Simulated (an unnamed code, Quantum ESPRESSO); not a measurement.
# BeS (F-43m): a worked LO-TO splitting

How high does the longitudinal optical mode of BeS (F-43m) lie, given the transverse one, the Born charge and ε∞?

Main program and level: Quantum ESPRESSO 7.5; DFT PBE, scalar-relativistic, plane waves, GBRV ultrasoft pseudopotentials.

The database entry behind the starting cell differs from later determinations by our own check (0.1 to 0.3 % short, probably kX units), so it need not match the best structure at ambient conditions.

## (1) The relaxed structure

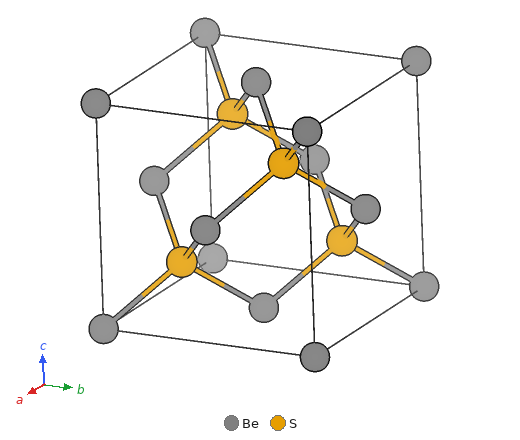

The starting structure, seen slightly off an axis (beryllium grey, sulfur orange). This picture shows the conventional cell, with its axes. Bonds to atoms that aren't drawn are left out. Some periodic images of atoms are drawn too.

Structure file:

```
Be S
1.0
    -2.43855    0.00000    2.43855
     0.00000    2.43855    2.43855
    -2.43855    2.43855    0.00000
Be S
1 1
Direct
  0.00000 0.00000 0.00000
  0.25000 0.25000 0.25000
```

This is the cell after its relaxation at this level of theory, not the database cell from which that began.

## (2) What the response run gave

A linear-response run on the relaxed cell, with the response to an electric field; only its zone-centre results are used. Cutoff 45 Ry, k mesh 8×8×8.

What it wrote:

```text
[banners, grids, parts of the stress and lines that vanish by symmetry left out]
Program PHONON v.7.5
     Reading xml data from directory:

[...]
Exchange-correlation= PBE
                           (   1   4   3   4   0   0   0)
[...]
(   8 q-points):
[...]
kinetic-energy cut-off    =      45.0000  Ry
     charge density cut-off    =     270.0000  Ry
     convergence threshold     =      1.0E-18
[...]
Exchange-correlation= PBE
                           (   1   4   3   4   0   0   0)
[...]
q = (   0.0000000   0.0000000   0.0000000 )
     25 Sym.Ops. (with q -> -q+G )
     G cutoff =  580.9302  (  14649 G-vectors)     FFT grid: ( 36, 36, 36)
     G cutoff =  387.2868  (   7943 G-vectors)  smooth grid: ( 27, 27, 27)
     number of k points=    29
[...]
Mode symmetry, T_d (-43m)  point group:
[...]
Dielectric constant
[...]
End of electric fields calculation
          Dielectric constant in cartesian axis
          (       5.269599950      -0.000000000      -0.000000000 )
          (      -0.000000000       5.269599950       0.000000000 )
          (      -0.000000000      -0.000000000       5.269599950 )
          Effective charges (d Force / dE) in cartesian axis without acoustic sum rule applied (asr)
           atom    1  Be    Mean Z*:        1.62774
      Ex  (        1.62774       -0.00000        0.00000 )
      Ey  (       -0.00000        1.62774       -0.00000 )
      Ez  (        0.00000       -0.00000        1.62774 )
           atom    2  S     Mean Z*:       -1.62527
      Ex  (       -1.62527       -0.00000       -0.00000 )
      Ey  (       -0.00000       -1.62527        0.00000 )
      Ez  (       -0.00000        0.00000       -1.62527 )
          Effective charges Sum: Mean:        0.00247
[...]
Effective charges (d Force / dE) in cartesian axis with asr applied:
           atom    1  Be    Mean Z*:        1.62650
[...]
atom    2  S     Mean Z*:       -1.62650
[...]
Representation #   1 modes #   1   2   3
[...]
End of self-consistent calculation
     Convergence has been achieved
     Representation #   2 modes #   4   5   6
[...]
End of self-consistent calculation
     Convergence has been achieved
[...]
Dielectric constant in cartesian axis
          (       5.269599950      -0.000000000      -0.000000000 )
          (      -0.000000000       5.269599950       0.000000000 )
          (      -0.000000000      -0.000000000       5.269599950 )
          Effective charges (d Force / dE) in cartesian axis without acoustic sum rule applied (asr)
[...]
Mode symmetry, C_s (m)     point group:
[...]
q = (    0.750000000  -0.250000000   0.750000000 )
[...]
Mode symmetry, C_s (m)     point group:
     freq (   1-   1) =        207.3  [cm-1]   --> A''
     freq (   2-   2) =        258.5  [cm-1]   --> A'
     freq (   3-   3) =        336.2  [cm-1]   --> A'
     freq (   4-   4) =        514.5  [cm-1]   --> A''
     freq (   5-   5) =        520.8  [cm-1]   --> A'
     freq (   6-   6) =        603.2  [cm-1]   --> A'
[...]
Mode symmetry, C_s (m)     point group:
[...]
q = (    0.500000000   0.000000000   0.500000000 )
[...]
Mode symmetry, C_s (m)     point group:
     freq (   1-   1) =        181.5  [cm-1]   --> A''
     freq (   2-   2) =        253.4  [cm-1]   --> A'
     freq (   3-   3) =        309.0  [cm-1]   --> A'
     freq (   4-   4) =        527.4  [cm-1]   --> A''
     freq (   5-   5) =        533.1  [cm-1]   --> A'
     freq (   6-   6) =        590.5  [cm-1]   --> A'
[...]
Mode symmetry, D_2d (-42m) point group:
[...]
Representation #   3 modes #   3   4
[...]
Convergence has been achieved
     Representation #   4 modes #   5   6
[...]
Convergence has been achieved
[...]
q = (    0.000000000  -1.000000000   0.000000000 )
[...]
freq (    5) =      14.978149 [THz] =     499.617262 [cm-1]
     freq (    6) =      19.466165 [THz] =     649.321355 [cm-1]
[...]
Mode symmetry, D_2d (-42m) point group:
     freq (   1-   2) =        233.2  [cm-1]   --> E    X_5  W_3
     freq (   3-   3) =        368.1  [cm-1]   --> A_1  X_1  W_1
     freq (   4-   5) =        499.6  [cm-1]   --> E    X_5  W_3
     freq (   6-   6) =        649.3  [cm-1]   --> B_2  X_3  W_2
[...]
Mode symmetry, S_4 (-4)    point group:
[...]
Convergence has been achieved
[...]
Convergence has been achieved
[...]
Convergence has been achieved
[...]
Convergence has been achieved
     Representation #   5 mode #   5
[...]
End of self-consistent calculation
     Convergence has been achieved
     Representation #   6 mode #   6
[...]
End of self-consistent calculation
     Convergence has been achieved
[...]
q = (   -0.500000000  -1.000000000   0.000000000 )
[...]
freq (    1) =       8.148144 [THz] =     271.792837 [cm-1]
     freq (    2) =       8.428307 [THz] =     281.138062 [cm-1]
     freq (    3) =       9.824545 [THz] =     327.711542 [cm-1]
     freq (    4) =      15.221561 [THz] =     507.736623 [cm-1]
     freq (    5) =      15.912774 [THz] =     530.792997 [cm-1]
     freq (    6) =      16.998584 [THz] =     567.011737 [cm-1]
[...]
Mode symmetry, S_4 (-4)    point group:
     freq (   1-   1) =        271.8  [cm-1]   --> E*   W_2
     freq (   2-   2) =        281.1  [cm-1]   --> B    W_3
     freq (   3-   3) =        327.7  [cm-1]   --> A    W_1
     freq (   4-   4) =        507.7  [cm-1]   --> B    W_3
     freq (   5-   5) =        530.8  [cm-1]   --> E*   W_2
     freq (   6-   6) =        567.0  [cm-1]   --> E    W_4

   JOB DONE.
```

```
                       quantity   value
             cell volume Ω (Å³)  29.002
                 mass of Be (u)   9.012
                  mass of S (u)  32.060
     Born charge of Be, raw (e)   1.628
      Born charge of S, raw (e)  -1.625
                             ε∞   5.270
ω(TO) after the sum rule (cm⁻¹)   558.8
```

## (3) The calculation

The charges must sum to zero over the cell; taking off their mean, 0.001 e, leaves Z* = 1.627 e on Be. In the polar mode Be moves against S, so the reduced mass is μ = 9.01 × 32.06 / 41.07 = 7.035 u.

A longitudinal wave builds up a field that adds to the restoring force: ω(LO)² = ω(TO)² + 4π Z*² / (μ Ω ε∞), in Hartree atomic units. With μ = 12823 electron masses and Ω = 195.71 bohr³ the second term is 2.5137e-06 Ha², or 121083 cm⁻² (1 Ha = 219474.6 cm⁻¹).

So ω(LO) = √(312257 + 121083) = 658.3 cm⁻¹, and by the Lyddane-Sachs-Teller relation ε₀ = ε∞ (ω(LO)/ω(TO))² = 7.31.

## (4) Check against the program

The analysis program adds the same non-analytic term to the full matrix, here for q along (1 0 0).

What it wrote:

```text
[banner, memory and clock lines left out]
Program DYNMAT v.7.5

     Reading Dynamical Matrix from file x.dyn1
     ...Force constants read
     ...epsilon and Z* read

     Polarizability (A^3 units)
     multiply by 0.412677 for Clausius-Mossotti correction
         9.853730   -0.000000   -0.000000
        -0.000000    9.853730   -0.000000
        -0.000000    0.000000    9.853730

     IR activities are in (D/A)^2/amu units

# mode   [cm-1]    [THz]      IR
    1     -0.00   -0.0000    0.0000
    2     -0.00   -0.0000    0.0000
    3     -0.00   -0.0000    0.0000
    4    558.80   16.7525    8.6762
    5    558.80   16.7525    8.6762
    6    658.29   19.7350    8.6762
```

ε₀ comes from the program's run without a direction of q.

```
    quantity  by hand  program
ω(LO) (cm⁻¹)    658.3    658.3
          ε₀     7.31     7.31
```

## (5) Results

| Property | Result |
| --- | --- |
| TO mode | 558.8 cm⁻¹ |
| LO mode | 658.3 cm⁻¹ |
| static dielectric constant | 7.313 |

**Reading.** The LO mode of BeS (F-43m) lies at 658 cm⁻¹, 99 cm⁻¹ above the TO mode; the formula meets the program within 0.1 cm⁻¹, as it must for a cubic crystal with one polar mode. ω(LO)² − ω(TO)² goes with Z*²/ε∞: an error of 5 % in ε∞ would move the LO mode by 4.4 cm⁻¹, and semilocal functionals tend to overestimate ε∞. The acoustic modes of the response miss zero by 19 cm⁻¹, a numerical error that can touch the optical modes as well. These are harmonic values at zero temperature, at the volume of this functional, for the structure held cubic; stability elsewhere in the zone is no part of this calculation.

Measured cost of this study's runs, whether or not they are used above (PBE, BeS, 2 atoms, k-mesh 8×8×8, cutoff 45 Ry), on shared hosts:

| program | run | q-mesh | hardware | runs | wall time |
| --- | --- | --- | --- | --- | --- |
| Quantum ESPRESSO's pw.x | SCF | – | 4 MPI ranks of Arm Neoverse V2 | 1 | 2.8 s |
| Quantum ESPRESSO's ph.x | phonons by linear response | 4×4×4 | 4 MPI ranks of Arm Neoverse V2 | 1 | 13 min |
| Quantum ESPRESSO's dynmat.x | zone-centre modes, IR and Raman | – | 1 thread of Arm Neoverse V2 | 2 | 0.46 to 0.47 s each |

Each time is that of one step. Some steps read the files of earlier runs, which need not all be listed here.

[Host names and launcher messages were left out of these logs when they were recorded.]

[Logs are printed without paths, hosts, clocks, repeated set-up lines and the standing remarks that a program may print on its own settings, such as how far it seeks lower states.]

[Hosts, paths, dates, database ids (printed as entryN), source tags and the programs' standing remarks are cut or masked in the printed files.]
